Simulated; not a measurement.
# Single-point calculation, with input and output: HfS2

System: HfS2 (3 atoms in the cell).
Method: DFT, PBEsol, all-electron LAPW, no spin polarisation.

The structure derives from a Materials Project entry. Some settings of this run were made unusual or wrong on purpose.

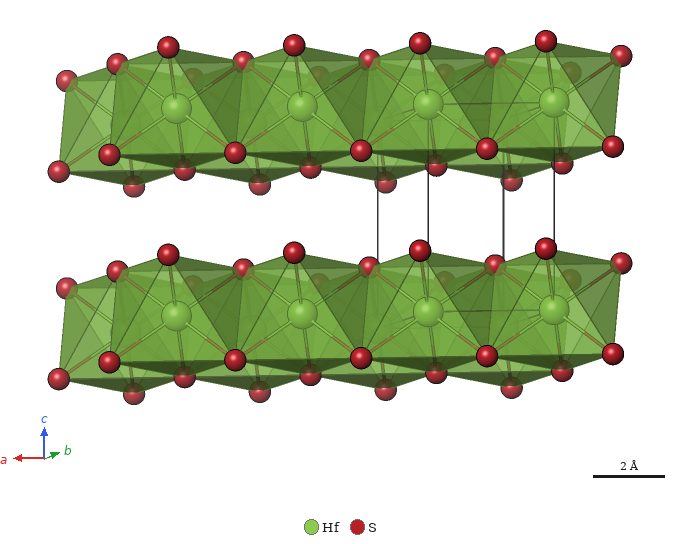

**Figure 1.** The structure (polyhedral view of the cell of the calculation, repeated 3 × 1 × 1, seen at an oblique angle; polyhedra are completed across the faces of the cell). An atom can appear more than once, as a periodic image.

Input:
```yaml
crystal:
  lattice:
    - [3.59238833358, 0.0, 0.0]
    - [-1.79619416679, 3.11109955714, 0.0]
    - [0.0, 0.0, 5.94527330038]
  atoms:
    - { symbol: Hf, position: [0.0, 0.0, 0.0] }
    - { symbol: S, position: [0.666666666667, 0.333333333333, 0.756170559974] }
    - { symbol: S, position: [0.333333333333, 0.666666666667, 0.243829440026] }
kpoints:
  mp_grid: { grid: [6, 5, 5] }
scf:
  occupations: { method: fixed }
  max_iter: 50
hamiltonian:
  xc: pbesol
  pseudopotentials: { kind: all_electron, lapw: { basis_error: 0.001 } }
output:
  forces: true
  stress: true
  eigenvalues: true
  eigenstates:
    nscf_kmesh: { grid: [10, 10, 6] }
    de_dk: true
    e_range: [-9, 10.92694465622]
  optics:
    e_range: [0, 20]
    de: 0.2
    sigma: 0.25
    bands: { spectra_wanted_up_to: 20 }
    nscf_kmesh: { grid: [10, 10, 6] }
checkpoint:
  write: ck
  write_wavefunctions: false
```

Hardware: 2 threads of Arm Neoverse V2, 24 GiB of memory available, shared host.

Launch command:
```bash
dft run input.yaml --threads 2 --pin off --max-ram 6144MiB --backend cpu --events-out ev --progress --plain --runs-dir out
```

The program's output:
```
Warning: crystal.symmetry: narrowed to the stabiliser of the k-point mesh — unitary ops 12 → 2; excluded 10 operations that carry a point of the 6×5×5 mesh (shift [0, 0, 0]) off the mesh (the run samples exactly the mesh kpoints.mp_grid names, as under crystal.symmetry.detect: false, and its converged state has the mesh's symmetry, not the crystal's; ε∞, the Born charges and the force constants of a linear response (`dielectric:` by the response, `phonons.method: dfpt`) are averaged over those of the crystal's operations that the state keeps within a tolerance, where `mesh_tensors`, `unaveraged_element` or `gamma_mean_max_change_ev_ang2` stands beside them; a row that `dielectric.field_direction` solves alone is averaged likewise, with nothing beside; a Γ-centred mesh of equal divisions is mapped onto itself by every operation and keeps the whole group, as does a half-shifted one under kpoints.further_shifts: images)
LAPW: plane waves up to 8.220 Å⁻¹, error target 1.0e-3 eV per atom; small_component_spin mean_spin; S in spheres of 1.076 Å, 14 of its electrons in bands, Dirac shells []; Hf in spheres of 1.455 Å, 36 of its electrons in bands, Dirac shells [] (how accurate: hamiltonian.pseudopotentials.lapw.basis_error, Limitations)
Engine: dft, aarch64-unknown-linux-gnu
Pseudopotentials: kind: all_electron
Pseudopotential: Hf, LAPW, valence charge 36, lapw/all_electron/scalar/gaussian/Hf, Koelling and Harmon's equation, gaussian nucleus
Pseudopotential: S, LAPW, valence charge 14, lapw/all_electron/scalar/gaussian/S, Koelling and Harmon's equation, gaussian nucleus
Functional definition: PBEsol
  exchange = pbesol_x
  correlation = pbesol_c
davidson cushion auto → on  (no smearing: the cushion is to keep the highest requested band from converging to the state above it; pin scf.eigensolver.cushion to override)
Crystal: 3 atoms, lattice volume = 66.446 Å³
Basis set: ecut = 257.45532416200473 eV, 627 PW (Γ), exchange–correlation at level 2
Bands: 39, of which v1, the nominal top of the filled ones, is band 32 counted from 1 (31 counted from 0)
Symmetry: 2 space group operations
k-points: 76 of 150
Non-local potential: Hf, projectors of the file, none
Non-local potential: S, projectors of the file, none
Initial density: superposition of atomic densities (chi_scale 0.1, normalization cell, long waves kept (reshape's long-wave potential 0.17 eV rms))
Initial wavefunctions: plane waves of lowest kinetic energy (no species holds an atomic orbital)
Functional: x = pbesol(κ = 0.804, μ = 0.12345679012345678), c = pbesol(β = 0.046)
iter 1 solved again at ethr=3.15e-3 eV; its pass at ethr=1.00e-1 eV (dr2=2.02e0 eV) is discarded
SCF iter   1: F=—  HF=-431823.515313 eV  |F-HF|=—  |Δ(HF+E_count)|=         —  Δρ=4.59e-2  dr2=2.02e0  ethr=3.15e-3  ⟨swp⟩=2.0  Hψ=19741  notcnv=0
preconditioner: auto → Resta (q_TF=auto, 2.711 Å⁻¹)  ε∞=3.7  [insulator: Δε(μ)=1.849 eV  Ē_g=16.507 eV  n_scr=22 (ndim 8)  ℏωp=27.3 eV  f_vac=0.151  ε∞_Penn≈3.7]
SCF iter   2: F=—  HF=-431822.800909 eV  |F-HF|=—  |Δ(HF+E_count)|=   7.14e-1  Δρ=1.80e-2  dr2=3.36e-1  ethr=3.15e-3  ⟨swp⟩=2.9  Hψ=8985  notcnv=0
SCF iter   3: F=—  HF=-431822.735841 eV  |F-HF|=—  |Δ(HF+E_count)|=   6.51e-2  Δρ=1.10e-2  dr2=1.07e-1  ethr=5.25e-4  ⟨swp⟩=2.9  Hψ=9029  notcnv=0
SCF iter   4: F=—  HF=-431822.713970 eV  |F-HF|=—  |Δ(HF+E_count)|=         —  Δρ=3.93e-3  dr2=1.23e-2  ethr=1.67e-4  ⟨swp⟩=2.0  Hψ=8893  notcnv=0
the basis was enlarged: its passes take 270.0 KiB over the memory plan, 2 of 2 planned eigensolver slots
SCF iter   5: F=—  HF=-431822.709142 eV  |F-HF|=—  |Δ(HF+E_count)|=   4.83e-3  Δρ=1.34e-3  dr2=1.42e-3  ethr=1.93e-5  ⟨swp⟩=3.0  Hψ=9032  notcnv=0
iter 6 solved again at ethr=1.72e-7 eV; its pass at ethr=2.22e-6 eV (dr2=1.10e-4 eV) is discarded
SCF iter   6: F=—  HF=-431822.709799 eV  |F-HF|=—  |Δ(HF+E_count)|=   6.57e-4  Δρ=3.86e-4  dr2=1.11e-4  ethr=1.72e-7  ⟨swp⟩=2.0  Hψ=15691  notcnv=0
SCF iter   7: F=—  HF=-431822.709958 eV  |F-HF|=—  |Δ(HF+E_count)|=   1.60e-4  Δρ=8.45e-5  dr2=7.74e-6  ethr=1.72e-7  ⟨swp⟩=3.7  Hψ=9868  notcnv=0
SCF iter   8: F=—  HF=-431822.709974 eV  |F-HF|=—  |Δ(HF+E_count)|=   1.51e-5  Δρ=2.16e-5  dr2=4.75e-7  ethr=1.21e-8  ⟨swp⟩=3.9  Hψ=10095  notcnv=0
SCF iter   9: F=—  HF=-431822.709975 eV  |F-HF|=—  |Δ(HF+E_count)|=   1.16e-6  Δρ=5.93e-6  dr2=3.65e-8  ethr=7.42e-10  ⟨swp⟩=4.0  Hψ=10083  notcnv=0
SCF iter  10: F=—  HF=-431822.709975 eV  |F-HF|=—  |Δ(HF+E_count)|=   5.72e-8  Δρ=1.79e-6  dr2=3.20e-9  ethr=5.70e-11  ⟨swp⟩=4.0  Hψ=10083  notcnv=0
SCF iter  11: F=—  HF=-431822.709975 eV  |F-HF|=—  |Δ(HF+E_count)|=   3.67e-9  Δρ=7.73e-7  dr2=7.41e-10  ethr=5.70e-12 (applied; sched 5.00e-12)  ⟨swp⟩=3.6  Hψ=9865  notcnv=0
SCF iter  12: F=—  HF=-431822.709975 eV  |F-HF|=—  |Δ(HF+E_count)|=  2.33e-10  Δρ=2.47e-7  dr2=5.82e-11  ethr=5.35e-12 (applied; sched 1.16e-12)  ⟨swp⟩=3.0  Hψ=9250  notcnv=0
SCF iter  13: F=—  HF=-431822.709975 eV  |F-HF|=—  |Δ(HF+E_count)|=  1.75e-10  Δρ=1.01e-7  dr2=1.55e-11  ethr=5.05e-12 (applied; sched 1.00e-12)  ⟨swp⟩=2.0  Hψ=8892  notcnv=0
SCF iter  14: F=-431822.709975 eV  HF=-431822.709975 eV  |F-HF|=4.07e-10  |Δ(HF+E_count)|=  1.16e-10  Δρ=4.12e-8  dr2=1.33e-12  ethr=5.05e-12 (applied; sched 1.00e-12)  ⟨swp⟩=2.0  Hψ=8892  notcnv=0
SCF 1 converged in 14 iterations: F = -431822.709975 eV  dr2 = 1.33e-12
```

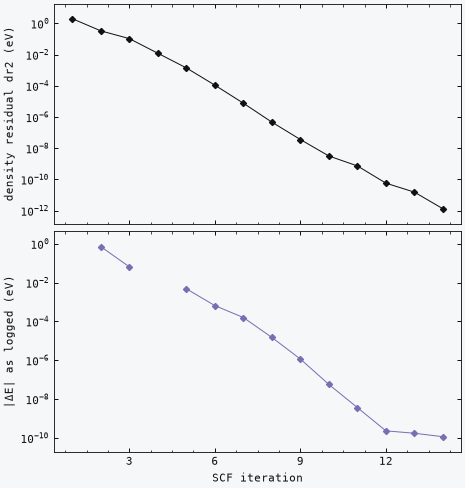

**Figure 2.** Convergence of the self-consistent field: density residual dr2 and size of the energy change against the SCF iteration. The residual falls at every step.

```
NSCF: frozen V_eff on 304 k-points
NSCF: frozen V_eff on 1 k-points
NSCF: frozen V_eff on 1 k-points
NSCF: frozen V_eff on 304 k-points
SCF converged after 14 iterations
Free energy (F): -431822.709975 eV
Harris-Foulkes:  -431822.709975 eV  (|F-HF|=4.07e-10)
Internal energy: -431822.709975 eV  (E = F + TS)
E sigma→0 (E₀):  -431822.709975 eV
Fermi energy:    9.663446 eV
--- Per-component energies (eV) ---
  E_band       = -4549.451553
  E_kinetic    = 478088.154099
  E_xc         = -9652.046556
  E_electrostatic = -900258.817518  (all electrons and nuclei)
  E_smearing   = -0.000000  (= −TS)
  E_closure    = 0.000000  (closes the sum)
  E_atoms      = -431801.364834  (free atoms, spherical and without spin; not in F)
  Σ components = -431822.709975   (vs F -431822.709975, Δ=0.00e0)
  Basis errors (estimates in eV, not in F): energy 4.9e-4 per atom: plane waves 4.6e-4 (2.7e-4 summed), levels above the bands 0.0e0, relativity 2.2e-8, radial functions 3.2e-5, core shells 1.6e-6; eigenvalues (radial functions only) 2.2e-6; not estimated: angular momenta, meshes, grids; target (lapw.basis_error) 1.0e-3; muffin-tin radii S 1.076 Å, Hf 1.455 Å
--- Forces (eV/Å), atoms counted from 1 ---
  atom   1  Hf     0.00000000     0.00000000     0.00000000
  atom   2  S     -0.00204548     0.00195263     0.00372193
  atom   3  S      0.00204548    -0.00195263    -0.00372193
  max |Σ_I F_I| component: 0.00e0 eV/Å
--- Stress (GPa, compression-positive) ---
        0.193749      -0.205889       0.013376
       -0.205889       0.256524      -0.014799
        0.013376      -0.014799      -0.023915
  P = ⅓ Tr σ = 0.1421 GPa (1.421 kbar)
--- Band table (eV; the first three rows and the last of 76) ---
  k-point 0: bands = ["-194.3940", "-194.3940", "-191.4939", "-191.4923", "-191.4920", "-191.4672", "-191.4670", "-139.4442", "-139.4442", "-139.4433", "-139.4433", "-139.4416", "-139.4416", "-52.2293", "-20.9353", "-20.8137", "-20.8105", "-3.5200", "-2.4032", "-2.2051", "-2.1861", "-2.1860", "-2.1763", "-2.1745", "-2.1631", "-1.5466", "4.7724", "6.8835", "6.8845", "9.6276", "9.6631", "9.6634", "11.5926", "11.5956", "12.1479", "15.1031", "15.1037", "15.1059", "15.3811"]
  k-point 1: bands = ["-194.3940", "-194.3940", "-191.4939", "-191.4923", "-191.4920", "-191.4672", "-191.4670", "-139.4442", "-139.4442", "-139.4433", "-139.4433", "-139.4416", "-139.4416", "-52.2293", "-20.9354", "-20.8137", "-20.8105", "-3.4549", "-2.4283", "-2.2051", "-2.1862", "-2.1860", "-2.1762", "-2.1745", "-2.1631", "-1.6448", "5.0681", "6.8955", "6.8965", "9.0070", "9.6202", "9.6206", "11.5790", "11.5821", "12.3361", "15.2356", "15.2362", "15.4347", "15.7002"]
  k-point 2: bands = ["-194.3940", "-194.3940", "-191.4939", "-191.4923", "-191.4920", "-191.4672", "-191.4670", "-139.4442", "-139.4442", "-139.4433", "-139.4433", "-139.4416", "-139.4416", "-52.2293", "-20.9355", "-20.8137", "-20.8105", "-3.3260", "-2.4948", "-2.2051", "-2.1862", "-2.1860", "-2.1762", "-2.1744", "-2.1631", "-1.7962", "5.7137", "6.9154", "6.9164", "7.9976", "9.5522", "9.5525", "11.5569", "11.5599", "12.4823", "15.4679", "15.4686", "15.7320", "16.7295"]
  k-point 75: bands = ["-194.3940", "-194.3940", "-191.4939", "-191.4923", "-191.4920", "-191.4672", "-191.4670", "-139.4442", "-139.4442", "-139.4433", "-139.4433", "-139.4416", "-139.4416", "-52.2216", "-21.0206", "-20.8913", "-20.8749", "-2.3690", "-2.2743", "-2.1928", "-2.1902", "-2.1876", "-2.1779", "-2.1686", "-2.0798", "-1.5401", "4.8006", "6.1829", "7.0512", "7.2574", "8.0057", "8.3191", "11.1400", "13.5101", "13.8083", "15.3661", "15.8376", "16.8347", "17.0858"]
--- Fermi surface from the table of eigenstates not read: on its mesh, or on one of the eight of every second point, the electrons fill whole bands (an insulator's do; a metal wants a denser output.eigenstates.nscf_kmesh) ---
```

What the run reported:

| quantity | value |
| --- | --- |
| outcome | converged |
| space group (tolerance 0.01 Å) | P-3m1 (164) |
| electrons in bands (core shells apart) | 64 |
| free energy | −431822.7100 eV |
| Fermi energy | 9.663 eV |
| gap on the k-point mesh | 0.95 eV |
| pressure | 0.14 GPa |
| largest force (length of the vector) | 0.005 eV/Å |
| wall time | 3.4 min (CPU time 6.6 min) |
| peak memory | 0.95 GiB |

The input was spoiled on purpose: a mesh that breaks the symmetry (`kpoints.mp_grid.grid`). The mesh lacks the symmetry of the lattice, so spurious forces and shear stress can appear. The run converged all the same; its numbers are those of the faulty input and shouldn't be used. The program warns: the k-point mesh lowers the symmetry that the run can use.
